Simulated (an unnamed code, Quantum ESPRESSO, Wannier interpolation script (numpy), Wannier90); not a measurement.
# PbSe in the unnamed code and in Quantum ESPRESSO with Wannier90, part 2 of 2

The same cell of PbSe goes through two programs. Which numbers are robust?

unnamed code, and Quantum ESPRESSO with Wannier90; PBE, plane waves, spinors with spin–orbit coupling; Wannier interpolation.

So far. Step 4 (Sums over the zone): On the meshes from coarse to fine the spin Hall component z:xy at 300 K reads 238, 239 and 239 (hbar/e) S/cm. The last step changes it by under 1 %, so at the Fermi energy the sum has settled for this model. Step 5 (SCF on spinors, Quantum ESPRESSO): The run, held to time reversal, converged; its Fermi energy lies at 9.40 eV on this program's zero.

### 9. Berry-phase sums

Level of this step: Wannier interpolation of PBE plane-wave DFT on spinors with spin-orbit coupling, PseudoDojo norm-conserving fully relativistic potentials; rigid bands, intrinsic parts (Wannier interpolation script (numpy)).

The same sums are made on Wannier90's model.

A script takes Wannier90's subspace and gauge as they are, with no iterations of its own, and reads the exact spin matrices. Pairs of states closer than 0.02 eV are damped in the spin and orbital sums (the key broadening serves the optics alone). Meshes are rounded to multiples of the Wannier mesh, and the results are averaged over the point group, which imposes its zeros and equalities. 

File berry.in:

```
seed = w
model = wannier90
reduce_mesh = true
fermi_energy = 9.39349
temperature = 300
threads = 2
meshes = 28 28 28  60 60 60  88 88 88
outer_window = -4.36 17.86
frozen_window = -4.36 11.63
broadening = 0.1
```

Launch:

```bash
$ python berry.py berry.in
```

What it wrote:

```text
Wannier interpolation of Berry-phase quantities

 bands 26, functions 16, k-points 64 (4 4 4), neighbours 8
 states in the outer window: 16 to 24; frozen: 10 to 14
 subspace: Omega_I = 23.0906 A^2 [...]; least singular value of the projections 5.88e-01; [...]; share on the trial orbitals 0.9932
 total spread 33.3197 A^2
   n      centre (A)                     spread (A^2)
   1    0.0000    0.0000    0.0000     1.5891
   2    0.0000    0.0000    0.0000     1.5891
   3    0.0000    0.0000    0.0000     2.9246
   4    0.0000    0.0000    0.0000     2.9246
   5    0.0000    0.0000    0.0000     2.9247
   6    0.0000    0.0000    0.0000     2.9247
[...]
sums are averaged over 96 operations of the point group (48 with time reversal)
 model ready after 0 s

 anomalous Hall conductivity at the Fermi level (S/cm)
   mesh            T = 0: yz          zx          xy    |  T: yz          zx          xy       seconds   points summed
   28   28   28          0.0         0.0         0.0  |         0.0         0.0         0.0       7.2     21952
   60   60   60          0.0         0.0         0.0  |         0.0         0.0         0.0       2.7      7680
   88   88   88          0.0         0.0         0.0  |         0.0         0.0         0.0       7.1     20992
 mesh 28 28 28: spin Hall z:xy x:yz y:zx     240.6     240.6     240.6; orbital       0.3       0.3       0.3; Nernst   0.000   0.000   0.000
 mesh 60 60 60: spin Hall z:xy x:yz y:zx     241.1     241.1     241.1; orbital      -0.2      -0.2      -0.2; Nernst   0.000   0.000   0.000
 mesh 88 88 88: spin Hall z:xy x:yz y:zx     241.1     241.1     241.1; orbital      -0.2      -0.2      -0.2; Nernst   0.000   0.000   0.000
 largest part removed by the averaging on the shifted mesh 28 28 28 (noise of model and mesh): ahc 0, shc 1, ohc 1

 at the Fermi level, T = 300 K: states below 10.000, density of states 0.001 /eV a cell
[...]
plasma energies xx yy zz (eV):    0.052    0.052    0.052
[...]
spin Hall conductivity ((hbar/e) S/cm); rows current, columns field
   x         0.0        0.0        0.0
             0.0        0.0      241.1
             0.0     -241.1        0.0
   y         0.0        0.0     -241.1
             0.0        0.0        0.0
           241.1        0.0        0.0
   z         0.0      241.1        0.0
          -241.1        0.0        0.0
             0.0        0.0        0.0
 orbital (atom-centred) Hall conductivity ((hbar/e) S/cm); rows current, columns field
   x         0.0        0.0        0.0
             0.0        0.0       -0.2
             0.0        0.2        0.0
   y         0.0        0.0        0.2
             0.0        0.0        0.0
            -0.2        0.0        0.0
   z         0.0       -0.2        0.0
             0.2        0.0        0.0
             0.0        0.0        0.0
[...]
done after 17 s
```

Wall time 18 s (2 threads of Arm Neoverse V1, shared host); peak memory 0.12 GiB.

The model follows the run's bands within 1.6 eV of the Fermi energy to 11 meV r.m.s. and 28 meV at worst, inside the 50 and 400 meV that were set as limits.

On the meshes from coarse to fine the spin Hall component z:xy at 300 K reads 241, 241 and 241 (hbar/e) S/cm. The last step changes it by under 1 %, so at the Fermi energy the sum has settled for this model.

### 10. Side by side

Potentials: norm-conserving in the unnamed code, norm-conserving in Quantum ESPRESSO (the same PseudoDojo files). Cutoffs 940 and 993.2 eV, self-consistent meshes 6×6×6 and 6×6×6, smearing 0.05 and 0.136 eV.

```csv
quantity,unnamed code,Quantum ESPRESSO
spin Hall conductivity ((hbar/e) S/cm),239,241
"miss along the path near the Fermi energy, r.m.s. (eV)",0.01500,0.0108
```

The runs together, line z:xy. Table of spin Hall conductivity, z:xy by shift of the Fermi energy, zero at the neutral filling; values in (hbar/e) S/cm:

```csv
shift of the Fermi energy (eV),unnamed code,Quantum ESPRESSO
-1.4,358,351
-1.2,358,351
-1.0,339,333
-0.8,317,315
-0.6,269,271
-0.4,192,198
-0.2,179,182
0.0,239,241
0.2,179,183
0.4,139,142
0.6,145,149
0.8,175,181
1.0,211,217
1.2,232,237
1.4,243,247
```

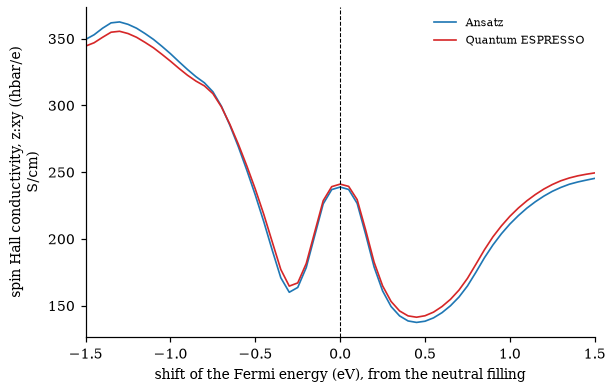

Spin Hall conductivity, z:xy against shift of the Fermi energy.

### 11. A check by hand

The volume an atom is 28.67 Å³, and its cube root, d = 3.06 Å, serves as a length scale. One conductance quantum over that length gives (e²/h)/d = 3.874×10⁻⁵ S / 3.06×10⁻⁸ cm = 1266 S/cm. The computed 241 (ħ/e) × S/cm is 0.19 of that.

### 12. Summary of results

```yaml
spin_hall_conductivity_dft: 239 (hbar/e) S/cm
spin_hall_conductivity_quantum_espresso: 241 (hbar/e) S/cm
```

What this shows: The spin Hall conductivities, 239 and 241, differ by 0.83 % of the larger. Both models are summed by one script on like meshes, so this tests the states and the Wannier functions, not the sum. The spin operators differ too: projected for the unnamed code, exact for Quantum ESPRESSO. postw90, at 0 K, on coarse meshes and at the typed Fermi energy, gives a spin Hall component z:xy of 242 on 28×28×28; sums at 0 K on such meshes scatter, so these are rough checks. The orbital Hall values in the logs, -8 and 0, use the same shells but different trial orbitals. Only the intrinsic part is computed; wherever there are carriers, scattering adds side-jump and skew parts of either sign.

[Logs and program files are shortened in this print: banners, set-up blocks, solver, clock and traceback lines can be left out without a mark of their own.]

[Logs are printed without paths, hosts, clocks, repeated set-up lines and the standing remarks that a program may print on its own settings, such as how far it seeks lower states.]

[Hosts, paths, dates, database ids (printed as entryN), source tags and the programs' standing remarks are cut or masked in the printed files.]

[Where a cell is said to come from a database of computed structures, the database is the Materials Project.]

[Lattice constants of own cells that a recipe calls measured were typed without a cited source.]

[This study's Quantum ESPRESSO runs used version 7.5.]
